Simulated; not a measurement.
**LaNi2As2 (P4/nmm): relaxation of cell and ions from a Python script**

What cell does LaNi2As2 (P4/nmm) relax to? Aim: a relaxation of cell and ions, for LaNi2As2 (P4/nmm), run from a script.

Program: the Python package of the program. Level of theory: DFT PBEsol, plane waves, PAW. These are calculated values, not measurements.

## (1) Starting point

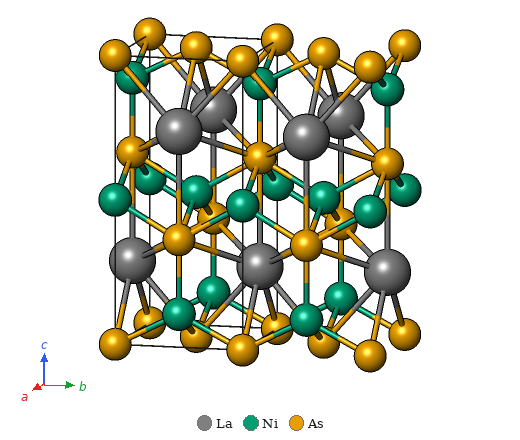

The structure that the script starts from, seen slightly off an axis (lanthanum grey, nickel teal, arsenic amber). 1×2×1 cells are drawn. Atoms on cell faces are repeated.

No structure file is read: the coordinates are typed or built in the script.

## (2) The code

vcrelax.py reads:

```python
# -*- coding: utf-8 -*-
import dft as az
from ase import Atoms
from ase.data import atomic_numbers
from ase.io import write
import numpy as np
from pymatgen.core import Lattice, Structure
from pymatgen.io.ase import AseAtomsAdaptor
import spglib

def edges_and_angles(cell):
    cell = np.asarray(cell)
    a, b, c = np.linalg.norm(cell, axis=1)
    cosines = cell[1] @ cell[2] / (b * c), cell[0] @ cell[2] / (a * c), cell[0] @ cell[1] / (a * b)
    return (a, b, c, *np.degrees(np.arccos(cosines)))

pmg_structure = Structure(
    Lattice([(4.24853131, 0.0, 0.0), (0.0, 4.24853131, 0.0), (0.0, 0.0, 9.4224731)]),
    ['La', 'La', 'Ni', 'Ni', 'Ni', 'Ni', 'As', 'As', 'As', 'As'],
    [
        (0.0, 0.5, 0.74734212),
        (0.5, 0.0, 0.25265788),
        (0.5, 0.0, 0.88544158),
        (0.0, 0.5, 0.11455842),
        (0.0, 0.0, 0.5),
        (0.5, 0.5, 0.5),
        (0.5, 0.0, 0.62793158),
        (0.0, 0.5, 0.37206842),
        (0.0, 0.0, 0.0),
        (0.5, 0.5, 0.0),
    ],
)
lani2as2 = az.Crystal.from_ase(AseAtomsAdaptor.get_atoms(pmg_structure)).moments(Ni=1.0)

setup = (
    lani2as2.calculation()
    .functional('pbesol')
    .kpoints(7, 7, 4)
    .occupations('fermi_dirac')
    .spin(az.SpinTreatment.COLLINEAR)
    .scf(tolerance=1e-08)
    .relax(force_tolerance=0.02, pressure=200 * az.kbar)
)
steps = []


def follow(event):
    if event['event'] != 'relax_step':
        return
    row = event['data']
    steps.append(row)
    print(f'step {row["step"]:3d}  E = {row["lagrangian_ev"]:.5f} eV  largest force component = {row["allowed_force_max_ev_ang"]:.4f} eV/A  P = {row["pressure_gpa"]:.3f} GPa')


done = setup.session().plan(threads=1).execute(on_event=follow)
summary = done.report

first, last = steps[0], steps[-1]
symbols = [site.symbol for site in done.lattice.sites]
print(f'energy gained {first["lagrangian_ev"] - last["lagrangian_ev"]:.4f} eV in {len(steps) - 1} steps')
for label, vectors in (('before', first['cell_ang']), ('after', done.lattice.cell_ang)):
    print(label, 'a b c (A) {:.4f} {:.4f} {:.4f}  angles {:.2f} {:.2f} {:.2f}'.format(*edges_and_angles(vectors)), f' V = {abs(np.linalg.det(vectors)):.3f} A^3')
print('final stress xx yy zz (GPa, compression positive):', np.round(np.diag(summary['stress_gpa']), 3) + 0.0)

relaxed = Atoms(symbols, positions=[site.position_ang for site in done.lattice.sites], cell=done.lattice.cell_ang, pbc=True)
write('relaxed.cif', relaxed, format='cif')

fractions = [site.position_frac for site in done.lattice.sites]
numbers = [atomic_numbers[s] for s in symbols]
for tolerance in (1e-3, 1e-2, 1e-1):
    print(f'space group at {tolerance} A:', spglib.get_spacegroup((done.lattice.cell_ang, fractions, numbers), symprec=tolerance))

print('%-22s %14.5f eV' % ('F = E - TS', summary['free_energy_ev']))
print('%-22s %14.5f eV' % ('E', summary['internal_energy_ev']))
print('%-22s %14.5f eV' % ('Harris-Foulkes', summary['harris_foulkes_ev']))
print('%-22s %14.5f eV' % ('Fermi level', summary['fermi_energy_ev']))

print('doubts on the final state:', summary['published_state_doubts'] or 'none')
print('warnings:', sorted({n['data']['kind'] for n in done.notices if n['data'].get('severity') in ('warning', 'doubt')}) or 'none')
```

## (3) The input behind the calls

The engine receives this input:

```yaml
crystal:
  lattice:
    - [4.24853131, 0.0, 0.0]
    - [0.0, 4.24853131, 0.0]
    - [0.0, 0.0, 9.4224731]
  atoms:
    - { symbol: La, position: [0.0, 0.5, 0.74734212] }
    - { symbol: La, position: [0.5, 0.0, 0.25265788] }
    - { symbol: Ni, position: [0.5, 0.0, 0.88544158] }
    - { symbol: Ni, position: [0.0, 0.5, 0.11455842] }
    - { symbol: Ni, position: [0.0, 0.0, 0.5] }
    - { symbol: Ni, position: [0.5, 0.5, 0.5] }
    - { symbol: As, position: [0.5, 0.0, 0.62793158] }
    - { symbol: As, position: [0.0, 0.5, 0.37206842] }
    - { symbol: As, position: [0.0, 0.0, 0.0] }
    - { symbol: As, position: [0.5, 0.5, 0.0] }
kpoints:
  mp_grid:
    grid: [7, 7, 4]
hamiltonian:
  xc: pbesol
magnetization:
  spin_polarized: true
  per_species:
    Ni: 1.0
scf:
  convergence:
    dr2_threshold: 1.0e-08
  occupations:
    method: fermi_dirac
relax:
  f_tol: 0.02
  cell:
    p_target: 20.0
```

## (4) Launch

Started as:

```
$ python vcrelax.py
```

Log:

```text
DeckWarning: basis.ecutwfc = 420 eV, auto-derived from the records' recommended cutoffs: set by La (normal level)
DeckWarning: relax.cell: scf.convergence.dr2_threshold = 1e-8 eV is looser than the 1e-9 eV advised for a relaxation that steers and ends on the stress (1e-10 eV for each atom of the cell: 10). What an SCF threshold leaves in a stress goes as its square root, and in the free energy as the threshold itself, and one threshold admits the most on a small cell: of the crystals measured, under no hybrid functional and no lock of the moments, on runs that ended without the residual-converged pass, on stresses that held no estimate of that error, the worst erred by over 100 MPa in a component at 1e-7 eV an atom and by under 5 at 1e-10. Set scf.convergence.dr2_threshold to 1e-9 eV or tighter. The [...]
RunWarning: the starting moments were not kept: the SCF closed with an absolute magnetisation of 7.3e-7 μB, where they sum to 4 μB in size (4 sites). That is at most 0.1 of that sum. Measured as dr2_m measures the in/out step, that magnetisation stands 6.5e-14 eV from none, at or under the dr2_threshold of 1.0e-8 eV: it is no larger than a step whose dr2_m would equal this threshold. The system may hold no moment; this SCF shows only that its start led to no more than that. To try another start: raise the starting moments (crystal.atoms[].spin, magnetization.per_species, magnetization.initial_magnetization, or on a non-collinear deck that types none of these the spinor_matrix: blocks that [...]
step   1  E = -54803.74638 eV  largest force component = 0.1015 eV/A  P = -3.248 GPa
step   2  E = -54802.75060 eV  largest force component = 0.2933 eV/A  P = 20.295 GPa
step   3  E = -54802.79163 eV  largest force component = 0.1012 eV/A  P = 19.866 GPa
step   4  E = -54802.79440 eV  largest force component = 0.0152 eV/A  P = 19.847 GPa
step   5  E = -54802.77967 eV  largest force component = 0.0036 eV/A  P = 20.024 GPa
step   6  E = -54802.78209 eV  largest force component = 0.0012 eV/A  P = 19.995 GPa
step   7  E = -54802.77708 eV  largest force component = 0.0013 eV/A  P = 20.007 GPa
energy gained -0.9693 eV in 6 steps
before a b c (A) 4.2485 4.2485 9.4225  angles 90.00 90.00 90.00  V = 170.076 A^3
after a b c (A) 4.0370 4.0370 9.0382  angles 90.00 90.00 90.00  V = 147.295 A^3
final stress xx yy zz (GPa, compression positive): [20.009 20.009 20.005]
space group at 0.001 A: P4/nmm (129)
space group at 0.01 A: P4/nmm (129)
space group at 0.1 A: P4/nmm (129)
F = E - TS               -54802.77708 eV
E                        -54802.65408 eV
Harris-Foulkes           -54802.77708 eV
Fermi level                  17.99195 eV
doubts on the final state: ['seeded_moment_not_kept']
warnings: ['seeded_moment_not_kept']
```

(Warnings from the package without file and line, shortened, repeats left out.)

Wall time 13 min (1 thread of Arm Neoverse V1, shared host); peak memory 1.1 GiB.

It wrote relaxed.cif:

```cif
data_image0
_chemical_formula_structural       La2Ni4As4
_chemical_formula_sum              "La2 Ni4 As4"
_cell_length_a       4.036950648219955
_cell_length_b       4.036950648219955
_cell_length_c       9.038165137941874
_cell_angle_alpha    90.0
_cell_angle_beta     90.0
_cell_angle_gamma    90.0

_space_group_name_H-M_alt    "P 1"
_space_group_IT_number       1

loop_
  _space_group_symop_operation_xyz
  'x, y, z'

loop_
  _atom_site_type_symbol
  _atom_site_label
  _atom_site_symmetry_multiplicity
  _atom_site_fract_x
  _atom_site_fract_y
  _atom_site_fract_z
  _atom_site_occupancy
  La  La1       1.0  2.044130460668559e-36  0.5  0.7473736759189947  1.0000
  La  La2       1.0  0.5  0.0  0.2526263240810053  1.0000
  Ni  Ni1       1.0  0.5  0.0  0.8803623831376173  1.0000
  Ni  Ni2       1.0  1.4055472036000337e-37  0.5  0.11963761686238246  1.0000
  Ni  Ni3       1.0  0.0  0.0  0.5  1.0000
  Ni  Ni4       1.0  0.5  0.5  0.5  1.0000
  As  As1       1.0  0.5  0.0  0.6282881664415585  1.0000
  As  As2       1.0  3.413930282633609e-35  0.5  0.37171183355844156  1.0000
  As  As3       1.0  0.0  0.0  7.479261597632772e-20  1.0000
  As  As4       1.0  0.5  0.5  7.479261597632743e-20  1.0000
```

## (5) Size and end state of the run

From the engine's report, whether the script printed it or not:

| item | value |
| --- | --- |
| SCF cycles in all | 96 |
| k-points solved | 30 |
| plane waves | 2887 |
| bands | 95 |
| valence electrons | 154 |
| free energy (eV) | -54802.77708 |
| Fermi level (eV) | 17.992 |
| pressure (GPa; positive when compressed) | 20.01 |

## (6) How the relaxation went

Relaxation path:

```csv
step,energy from step 1 (eV/cell),largest force component (eV/Å),pressure (GPa),volume (Å³)
1,0.0000,0.1015,-3.25,170.08
2,0.9958,0.2933,20.29,147.09
3,0.9548,0.1012,19.87,147.38
4,0.9520,0.0152,19.85,147.40
5,0.9667,0.0036,20.02,147.28
6,0.9643,0.0012,19.99,147.29
7,0.9693,0.0013,20.01,147.29
```

Step 1 is the start. Step 7 repeats the geometry before it on a plane-wave basis chosen anew for that cell, so its energy need not be comparable with the rows above.

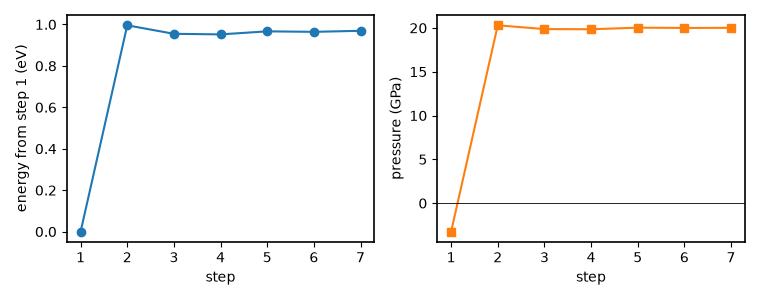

Energy and pressure along the relaxation.

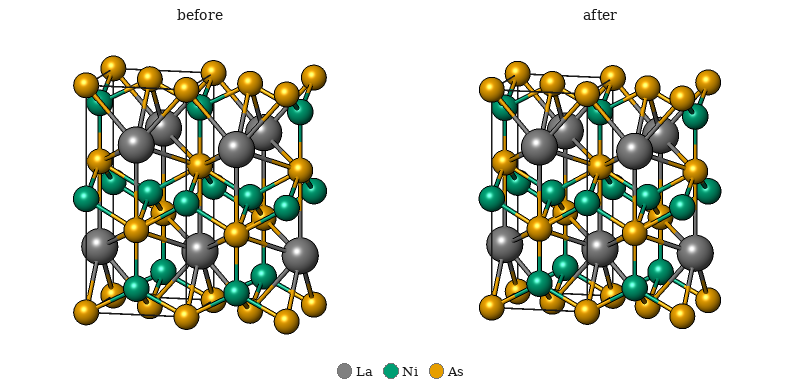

The structure before (left) and after (right) the relaxation, drawn at the same scale.

«Before» is this run's own start.

|  | before | after | change |
| --- | --- | --- | --- |
| a (Å) | 4.249 | 4.037 | -5.0 % |
| b (Å) | 4.249 | 4.037 | -5.0 % |
| c (Å) | 9.422 | 9.038 | -4.1 % |
| volume (Å³/atom) | 17.01 | 14.73 | -13.4 % |
| shortest distance (Å) | 2.383 | 2.278 | -4.4 % |
| space group (0.01 Å) | P4/nmm | P4/nmm | same |

The run keeps the 16 symmetry operations of the start, so it could not have lowered the symmetry.

Under a set pressure the enthalpy E + pV is minimised, so E itself may rise.

## (7) Outcome

```
                    quantity                                                                      value
                 free energy                                        -54802.7771 eV (-5480.2777 eV/atom)
      moment, net / absolute                                                    0.00 / 0.00 μB per cell
     moves of the relaxation                                                                          5
last largest force component                                                                0.0013 eV/Å
   relaxed conventional cell  a = 4.037 Å, b = 4.037 Å, c = 9.038 Å, α = 90.00°, β = 90.00°, γ = 90.00°
      space group at the end                                                                     P4/nmm
```

In words: Over 5 moves the cell shrank by 13.4 % in volume under the 20 GPa asked, and the space group stayed P4/nmm. The starting moments died away: the state reached is non-magnetic. Reading the output:
- The SCF didn't keep the moments it started from (some shrank, vanished or turned); what is printed is the state reached.
- Part of the cell is held or a pressure is applied, so the end point needn't be the zero-pressure lattice.
- At a fixed pressure a relaxation lowers the enthalpy F + PV, while F alone can rise.
- Only differences from the Fermi energy are physical; the zero of the scale is a convention.
- Energies along a relaxation are free energies. Rows at an unchanged volume are solved on a plane-wave basis chosen afresh for that cell, so the energy jumps there and such rows are no steps of the walk.
- Symmetry holds the cell in this phase, whether or not it is the stable one at this pressure.
- The structure comes from a database of computed cells and needn't be a stable or known phase. The starting moments were not kept in at least one run, so it stands on a weaker or other magnetic state than the one typed.
